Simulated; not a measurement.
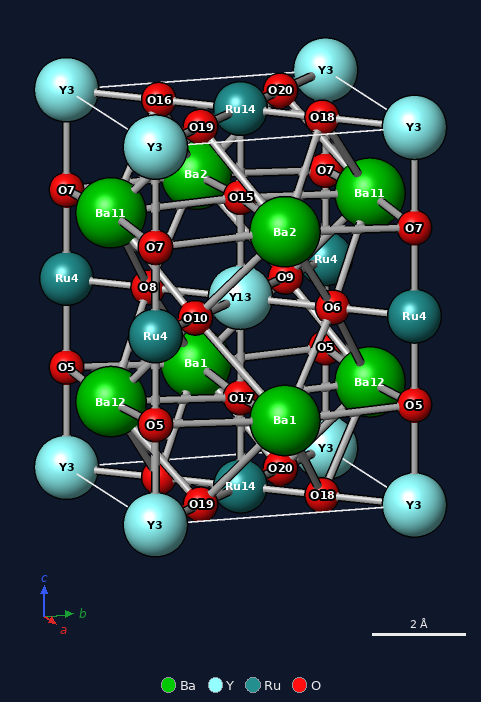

*The structure as given in the input (ball-and-stick view of the cell of the calculation, seen slightly off an axis; atoms are numbered from 1 in the order of the input).*

**Single-point calculation of Ba2YRuO6 (part 1 of 2)**

Ba2YRuO6 (Fm-3m, 20 atoms in the cell), computed with DFT PBE+U, scalar-relativistic, plane waves, PAW, Ueff = 2.5 eV on Ru d, spin-polarised.

The structure derives from an entry of the Crystallography Open Database. Figures and captions count atoms from 1; the log counts them from 0 in places.

**Input**
```yaml
crystal:
  lattice:
    - [0.0, 4.2030207715, -4.2030207715]
    - [0.0, 4.2030207715, 4.2030207715]
    - [8.406041543, 0.0, 0.0]
  atoms:
    - { symbol: Ba, position: [0.0, 0.5, 0.25] }
    - { symbol: Ba, position: [0.0, 1.5, 0.75] }
    - { symbol: "Y", position: [0.0, 0.0, 0.0] }
    - { symbol: Ru, position: [0.0, 1.0, 0.5], spin: 3.0 }
    - { symbol: O, position: [0.0, 1.0, 0.2652228241] }
    - { symbol: O, position: [-0.2347771759, 0.7652228241, 0.5] }
    - { symbol: O, position: [0.0, 1.0, 0.7347771759] }
    - { symbol: O, position: [0.2347771759, 1.2347771759, 0.5] }
    - { symbol: O, position: [0.2347771759, 0.7652228241, 0.5] }
    - { symbol: O, position: [-0.2347771759, 1.2347771759, 0.5] }
    - { symbol: Ba, position: [0.5, 1.0, 0.75] }
    - { symbol: Ba, position: [0.5, 2.0, 1.25] }
    - { symbol: "Y", position: [0.5, 0.5, 0.5] }
    - { symbol: Ru, position: [0.5, 1.5, 1.0], spin: 3.0 }
    - { symbol: O, position: [0.5, 1.5, 0.7652228241] }
    - { symbol: O, position: [0.2652228241, 1.2652228241, 1.0] }
    - { symbol: O, position: [0.5, 1.5, 1.2347771759] }
    - { symbol: O, position: [0.7347771759, 1.7347771759, 1.0] }
    - { symbol: O, position: [0.7347771759, 1.2652228241, 1.0] }
    - { symbol: O, position: [0.2652228241, 1.7347771759, 1.0] }
basis:
  ecutwfc: 420
  ecutrho_ratio: 4
kpoints:
  mp_grid: { grid: [3, 3, 2] }
hamiltonian:
  xc: pbe
  hubbard: { sites: [{ species: Ru, l: d, u_eff: 2.5 }] }
scf:
  occupations: { method: gaussian, width: 0.05 }
output:
  forces: true
  stress: true
  eigenvalues: true
  populations: true
  hubbard: { sites: [{ species: Ru, l: d }] }
magnetization:
  spin_polarized: true
```

Command:
```bash
dft run input.yaml --threads 8 --pin off --max-ram 22528MiB --backend cpu --events-out ev --progress --plain --runs-dir out
```

**Log**
```
Ba: projections on atomic orbitals take those of the free atom [Kr 4d10] 5s2 5p6 6s2, of charge +0.00 (hamiltonian.pseudopotentials.projection_atoms); the dataset's partial waves leave at most 9.7e-6 of an orbital's norm unspanned inside its sphere
Y: projections on atomic orbitals take those of the free atom [Ar 3d10] 4s2 4p6 4d1 5s2, of charge +0.00 (hamiltonian.pseudopotentials.projection_atoms); the dataset's partial waves leave at most 3.7e-6 of an orbital's norm unspanned inside its sphere
Ru: projections on atomic orbitals take those of the free atom [Ar 3d10] 4s2 4p6 4d7 5s1, of charge +0.00 (hamiltonian.pseudopotentials.projection_atoms); the dataset's partial waves leave at most 8.1e-6 of an orbital's norm unspanned inside its sphere
O: projections on atomic orbitals take those of the free atom [He] 2s2 2p4, of charge +0.00 (hamiltonian.pseudopotentials.projection_atoms); the dataset's partial waves leave at most 1.9e-8 of an orbital's norm unspanned inside its sphere
Engine: dft, x86_64-unknown-linux-gnu
Pseudopotentials: kind: paw
Pseudopotential: Ba, paw, valence charge 10, recommended cutoff 420 eV (normal), Ba.paw
Pseudopotential: Y, paw, valence charge 11, recommended cutoff 420 eV (normal), Y.paw
Pseudopotential: Ru, paw, valence charge 16, recommended cutoff 420 eV (normal), Ru.paw
Pseudopotential: O, paw, valence charge 6, recommended cutoff 420 eV (normal), O.paw
Functional definition: PBE
  parameter kappa = 0.804
  parameter beta = 0.06672455060314922
  exchange = pbe_x(kappa = kappa, mu = beta*pi^2/3)
  correlation = pbe_c(beta = beta)
Crystal: 20 atoms, lattice volume = 296.992 Å³
Basis set: ecut = 420 eV, 5805 PW (Γ), exchange–correlation on 80×80×120 points (8 copies of the dense FFT grid, shifted against one another)
Bands: 106, of which v1, the nominal top of the filled ones, is band 83 counted from 1 (82 counted from 0)
Symmetry: 32 space group operations
Space group: Fm-3m (ITA 225), of the structure as read, at distance tolerance 6.7e-5 Å
Magnetic group: BNS 225.116 (UNI 1618), of the structure as read, at distance tolerance 6.7e-5 Å
k-points: 6 of 18
Non-local potential: Ba, projectors of the file, l = 0: 3, l = 1: 2, l = 2: 2, l = 3: 2
Non-local potential: Y, projectors of the file, l = 0: 3, l = 1: 2, l = 2: 2, l = 3: 1
Non-local potential: Ru, projectors of the file, l = 0: 3, l = 1: 2, l = 2: 2, l = 3: 1
Non-local potential: O, projectors of the file, l = 0: 2, l = 1: 2, l = 2: 1
PAW form: soft (Blöchl's): semilocal exchange-correlation on the pseudo side does not see the compensation charge
PAW one-centre angular grid: Ba, 194 points (default); XC on 64 Gauss nodes
PAW one-centre angular grid: Y, 590 points (default); XC on 64 Gauss nodes
PAW one-centre angular grid: Ru, 590 points (default); XC on 64 Gauss nodes
PAW one-centre angular grid: O, 110 points (default); XC on 64 Gauss nodes
Initial density: superposition of atomic densities (chi_scale 0.1, normalization cell, long waves kept (reshape's long-wave potential 0.01 eV rms))
Starting moments: Σ|m| = 6 μB on 2 of 20 sites
Initial wavefunctions: pseudopotential atomic-orbital guess
Functional: x = pbe(κ = 0.804, μ = 0.2195149727645171), c = pbe(β = 0.06672455060314922)
SCF iter   1: F=—  HF=-50094.484841 eV  |F-HF|=—  |Δ(HF+E_count)|=         —  Δρ=7.94e-2 (↑7.94e-2 ↓4.36e-2)  dr2=1.06e2  dr2_m=2.02e0  M=5.466 μB ∫|m|=5.908 μB  β_m=0.30  ethr=3.10e-3  ⟨swp⟩=10.3  Hψ=6313  notcnv=0  defer=3
preconditioner: auto → Kerker (q_TF=auto, 2.476 Å⁻¹)  [metal: Δε(μ)=0.043 eV  Ē_g=11.836 eV  σ=0.050 eV  W_gap=0.43  n_scr=66 (ndim 8)  ℏωp=24.2 eV  f_vac=0.000  D(μ)=3.12/eV (n_scr^D=14)]
spin=Collinear: Kerker preconditioning applied to the charge; magnetization (m = ρ↑ − ρ↓) channel mixes plain (no charge-response kernel on spin).
SCF iter   2: F=—  HF=-50083.578460 eV  |F-HF|=—  |Δ(HF+E_count)|=    1.09e1  Δρ=4.03e-2 (↑4.03e-2 ↓3.14e-2)  dr2=3.59e1  dr2_m=6.53e-1  M=6.000 μB ∫|m|=6.442 μB  β_m=0.30  ethr=3.10e-3  ⟨swp⟩=4.5  Hψ=2648  notcnv=0  defer=197
preconditioner: auto → Resta (q_TF=auto, 2.476 Å⁻¹)  ε∞=4.7  [insulator: Δε(μ)=0.892 eV  Ē_g=13.167 eV  σ=0.050 eV  W_gap=1.00  n_scr=66 (ndim 8)  ℏωp=25.3 eV  f_vac=0.000  D(μ)=0.00/eV (n_scr^D=0)  ε∞_Penn≈4.7]
spin=Collinear: Resta preconditioning applied to the charge; magnetization (m = ρ↑ − ρ↓) channel mixes plain (no charge-response kernel on spin).
SCF iter   3: F=—  HF=-50077.395666 eV  |F-HF|=—  |Δ(HF+E_count)|=    6.18e0  Δρ=2.10e-2 (↑1.56e-2 ↓2.10e-2)  dr2=2.87e0  dr2_m=3.50e-1  M=6.000 μB ∫|m|=6.393 μB  β_m=0.30  ethr=3.10e-3  ⟨swp⟩=4.0  Hψ=3132  notcnv=0  defer=214
SCF iter   4: F=—  HF=-50076.990365 eV  |F-HF|=—  |Δ(HF+E_count)|=   4.05e-1  Δρ=1.33e-2 (↑1.33e-2 ↓9.44e-3)  dr2=5.66e-1  dr2_m=2.31e-1  M=6.000 μB ∫|m|=6.344 μB  β_m=0.30  ethr=1.73e-3  ⟨swp⟩=2.2  Hψ=2359  notcnv=0  defer=216
SCF iter   5: F=—  HF=-50077.050420 eV  |F-HF|=—  |Δ(HF+E_count)|=   6.01e-2  Δρ=1.12e-2 (↑1.12e-2 ↓6.93e-3)  dr2=2.50e-1  dr2_m=1.62e-1  M=6.000 μB ∫|m|=6.308 μB  β_m=0.30  ethr=3.41e-4  ⟨swp⟩=2.1  Hψ=1977  notcnv=0  defer=216
SCF iter   6: F=—  HF=-50077.076849 eV  |F-HF|=—  |Δ(HF+E_count)|=   2.64e-2  Δρ=6.91e-3 (↑6.91e-3 ↓5.74e-3)  dr2=1.94e-2  dr2_m=1.03e-1  M=6.000 μB ∫|m|=6.283 μB  β_m=0.30  ethr=1.51e-4  ⟨swp⟩=2.5  Hψ=2113  notcnv=0  defer=216
SCF iter   7: F=—  HF=-50077.127697 eV  |F-HF|=—  |Δ(HF+E_count)|=   5.08e-2  Δρ=5.80e-3 (↑4.22e-3 ↓5.80e-3)  dr2=1.40e-2  dr2_m=6.70e-2  M=6.000 μB ∫|m|=6.263 μB  β_m=0.30  ethr=1.17e-5  ⟨swp⟩=2.0  Hψ=2110  notcnv=0  defer=216
SCF iter   8: F=—  HF=-50077.152720 eV  |F-HF|=—  |Δ(HF+E_count)|=   2.50e-2  Δρ=3.96e-3 (↑3.96e-3 ↓3.80e-3)  dr2=4.37e-4  dr2_m=4.09e-2  M=6.000 μB ∫|m|=6.249 μB  β_m=0.30  ethr=8.45e-6  ⟨swp⟩=2.1  Hψ=2110  notcnv=0  defer=216
SCF iter   9: F=—  HF=-50077.168787 eV  |F-HF|=—  |Δ(HF+E_count)|=   1.61e-2  Δρ=3.22e-3 (↑2.99e-3 ↓3.22e-3)  dr2=3.85e-4  dr2_m=2.62e-2  M=6.000 μB ∫|m|=6.238 μB  β_m=0.30  ethr=2.63e-7  ⟨swp⟩=2.9  Hψ=2388  notcnv=0  defer=216
SCF iter  10: F=—  HF=-50077.178588 eV  |F-HF|=—  |Δ(HF+E_count)|=   9.80e-3  Δρ=2.49e-3 (↑2.49e-3 ↓2.49e-3)  dr2=5.00e-5  dr2_m=1.68e-2  M=6.000 μB ∫|m|=6.230 μB  β_m=0.30  ethr=2.32e-7  ⟨swp⟩=2.3  Hψ=2059  notcnv=0  defer=216
Mixer restart at iter 10: flushing history
spin-set hold released at iteration 10 (site moments contracting): the magnetisation degrees of freedom join the quasi-Newton model from the next iteration; the mixer history was flushed
SCF iter  11: F=—  HF=-50077.184709 eV  |F-HF|=—  |Δ(HF+E_count)|=   6.12e-3  Δρ=2.05e-3 (↑1.99e-3 ↓2.05e-3)  dr2=1.84e-4  dr2_m=1.11e-2  M=6.000 μB ∫|m|=6.223 μB  β_m=0.53  ethr=3.01e-8  ⟨swp⟩=3.0  Hψ=2445  notcnv=0  defer=216
SCF iter  12: F=—  HF=-50077.195068 eV  |F-HF|=—  |Δ(HF+E_count)|=   1.04e-2  Δρ=6.50e-4 (↑6.50e-4 ↓2.04e-4)  dr2=6.24e-4  dr2_m=4.70e-4  M=6.000 μB ∫|m|=6.201 μB  β_m=0.59  ethr=3.01e-8  ⟨swp⟩=3.3  Hψ=3051  notcnv=0  defer=216
SCF iter  13: F=—  HF=-50077.195386 eV  |F-HF|=—  |Δ(HF+E_count)|=   3.18e-4  Δρ=2.20e-4 (↑1.42e-4 ↓2.20e-4)  dr2=1.33e-4  dr2_m=6.80e-5  M=6.000 μB ∫|m|=6.196 μB  β_m=0.70  ethr=3.01e-8  ⟨swp⟩=2.6  Hψ=2216  notcnv=0  defer=216
SCF iter  14: F=—  HF=-50077.195415 eV  |F-HF|=—  |Δ(HF+E_count)|=   2.92e-5  Δρ=5.46e-5 (↑5.46e-5 ↓3.17e-5)  dr2=6.65e-6  dr2_m=3.78e-6  M=6.000 μB ∫|m|=6.194 μB  β_m=0.79  ethr=3.01e-8  ⟨swp⟩=2.0  Hψ=2052  notcnv=0  defer=216
SCF iter  15: F=—  HF=-50077.195417 eV  |F-HF|=—  |Δ(HF+E_count)|=   2.06e-6  Δρ=1.57e-5 (↑1.05e-5 ↓1.57e-5)  dr2=1.48e-6  dr2_m=5.76e-8  M=6.000 μB ∫|m|=6.193 μB  β_m=0.70  ethr=4.01e-9  ⟨swp⟩=2.0  Hψ=2051  notcnv=0  defer=216
SCF iter  16: F=-50077.195417 eV  HF=-50077.195417 eV  |F-HF|=1.72e-9  |Δ(HF+E_count)|=   2.84e-7  Δρ=3.77e-6 (↑2.73e-6 ↓3.77e-6)  dr2=9.35e-8  dr2_m=1.16e-8  M=6.000 μB ∫|m|=6.193 μB  ethr=6.02e-11  ⟨swp⟩=14.8  Hψ=7943  notcnv=0
SCF 1 converged in 16 iterations: F = -50077.195417 eV  dr2 = 9.35e-8
  greatest PAW one-centre occupation: 0.999 electrons in one spin orbital (limit 2), on the Ru atom at site 13 (counted from 0), in its partial waves of l = 0
Symmetry: 8 space group operations
k-points: 8 of 18
Initial density: read from a saved state, or passed on in memory by an earlier SCF of this step, an earlier step, the calling program or the single point that the run made first
Starting moments: Σ|m| = 6 μB on 2 of 20 sites; this step starts from the density that it was given
SCF iter   1: F=—  HF=-50075.940697 eV  |F-HF|=—  |Δ(HF+E_count)|=         —  Δρ=7.69e-3 (↑3.12e-6 ↓7.69e-3)  dr2=5.29e-2  dr2_m=4.03e-2  M=6.000 μB ∫|m|=6.182 μB  ethr=6.02e-7  ⟨swp⟩=2.2  Hψ=13032  notcnv=0
preconditioner: auto → Resta (q_TF=auto, 2.476 Å⁻¹)  ε∞=4.4  [insulator: Δε(μ)=0.245 eV  Ē_g=14.096 eV  σ=0.050 eV  W_gap=1.00  n_scr=66 (ndim 8)  ℏωp=26.0 eV  f_vac=0.000  D(μ)=0.00/eV (n_scr^D=0)  ε∞_Penn≈4.4]
spin=Collinear: Resta preconditioning applied to the charge; magnetization (m = ρ↑ − ρ↓) channel mixes plain (no charge-response kernel on spin).
SCF iter   2: F=—  HF=-50077.195405 eV  |F-HF|=—  |Δ(HF+E_count)|=         —  Δρ=1.64e-4 (↑5.33e-5 ↓1.64e-4)  dr2=1.09e-4  dr2_m=1.28e-5  M=6.000 μB ∫|m|=6.193 μB  ethr=6.02e-7  ⟨swp⟩=1.1  Hψ=5012  notcnv=0
SCF iter   3: F=—  HF=-50077.195417 eV  |F-HF|=—  |Δ(HF+E_count)|=   1.18e-5  Δρ=6.11e-6 (↑4.01e-6 ↓6.11e-6)  dr2=3.62e-7  dr2_m=5.76e-9  M=6.000 μB ∫|m|=6.193 μB  ethr=6.59e-8  ⟨swp⟩=1.8  Hψ=3532  notcnv=0
SCF iter   4: F=-50077.195417 eV  HF=-50077.195417 eV  |F-HF|=4.72e-9  |Δ(HF+E_count)|=   5.68e-8  Δρ=8.87e-7 (↑8.87e-7 ↓8.61e-7)  dr2=5.75e-9  dr2_m=2.04e-10  M=6.000 μB ∫|m|=6.193 μB  ethr=6.02e-11  ⟨swp⟩=2.2  Hψ=4391  notcnv=0
SCF iter   5: F=-50077.195417 eV  HF=-50077.195417 eV  |F-HF|=4.69e-9  |Δ(HF+E_count)|=  5.82e-11  Δρ=8.82e-7 (↑8.82e-7 ↓8.58e-7)  dr2=5.70e-9  dr2_m=2.06e-10  M=6.000 μB ∫|m|=6.193 μB  ethr=3.46e-12  ⟨swp⟩=2.3  Hψ=6116  notcnv=0
SCF 2 converged in 5 iterations: F = -50077.195417 eV  dr2 = 5.70e-9
an SCF from another whole filling of 2 corrected shells (2 electrons), with 24 of the crystal's symmetry operations given up (8 k-points in place of 6), reached no lower state that the run goes on to. This is no proof of a minimum. Whole fillings of corrected shells: 1 of 1 tried, 0 with no close
WARN: an SCF from antiferromagnetic starting moments (0.00, 0.00, 0.00, -3.00, 0.00, 0.00, 0.00, 0.00, 0.00, 0.00, 0.00, 0.00, 0.00, 3.00, 0.00, 0.00, 0.00, 0.00, 0.00, 0.00 Bohr magnetons, atom by atom) was not made, by what the run has read of turns of its moments that order reads lower: the deck asks for what bars it, or types moments that do (magnetization.spin_polarized, in the input reference, names some of the keys), or the run goes by scf.lower_state_search: light, the default, which as a rule tries one only behind a close that has lost an order of both signs, or on which an open d or half-filled 4f shell of a PAW file has lost a moment that was set nearer to Hund's than to what is left; or, under a Hubbard U, one that names an f shell that the input leaves bare beside given moments, or a larger moment for a shell of low spin that is given one. standard, with a start from the atoms, tries one behind each close (in a relaxation, ahead of its steps or at their end). To set out from that order, type those moments (crystal.atoms[].spin; where shells were raised to Hund's moment, beside crystal.symmetry.detect: false) under scf.lower_state_search: light. The bands of the close that named these starting moments, or of the one ahead of a search that led to it (under cold or Methfessel-Paxton smearing those of the Gaussian ahead of it) read a cost of -164.76 meV for the turn to them, carried on from a small turn (-164.76 by the pairs of d shells alone)
SCF converged after 16 iterations
Magnetization: 6.0000 μB (86.0000 up, 80.0000 down)
Absolute magnetization: 6.2083 μB (∫|ρ↑−ρ↓|, with the PAW one-centre terms)
Spin contamination: 0.0215 ħ² per cell (⟨S²⟩ above its minimum at these occupations)
Per-site moments (μB) at R_I (Å): [(0.012613196183209057, 1.2270794486152314), (0.012613196183209033, 1.2270794486152314), (0.0024700259495794297, 0.9196580569837575), (1.5740857824498373, 0.8140880112599926), (0.11123640341442255, 0.8140880112599929), (0.10975685591863128, 0.8140880112599929), (0.11123640341442273, 0.8140880112599929), (0.10975685591863117, 0.8140880112599926), (0.1097568559186314, 0.8140880112599929), (0.10975685591863135, 0.8140880112599926), (0.012613196183209054, 1.2270794486152314), (0.012613196183209033, 1.2270794486152314), (0.0024700259495794297, 0.9196580569837575), (1.5740857824498369, 0.8140880112599924), (0.11123640341442277, 0.8140880112599929), (0.10975685591863119, 0.8140880112599926), (0.11123640341442279, 0.8140880112599924), (0.10975685591863123, 0.8140880112599924), (0.10975685591863137, 0.8140880112599926), (0.10975685591863124, 0.8140880112599926)]
Free energy (F): -50077.195417 eV
Harris-Foulkes:  -50077.195417 eV  (|F-HF|=1.72e-9)
Internal energy: -50077.195417 eV  (E = F + TS)
E sigma→0 (E₀):  -50077.195417 eV
Fermi energy:    10.423341 eV
```

Timing: the PBE+U single point behind this (20 atoms in its input) needed 40 s (wall time) on 8 threads of Intel Xeon at 2.7 GHz, with a peak memory of 2.3 GiB. The host was shared, so the time is rough. The program was a development build.
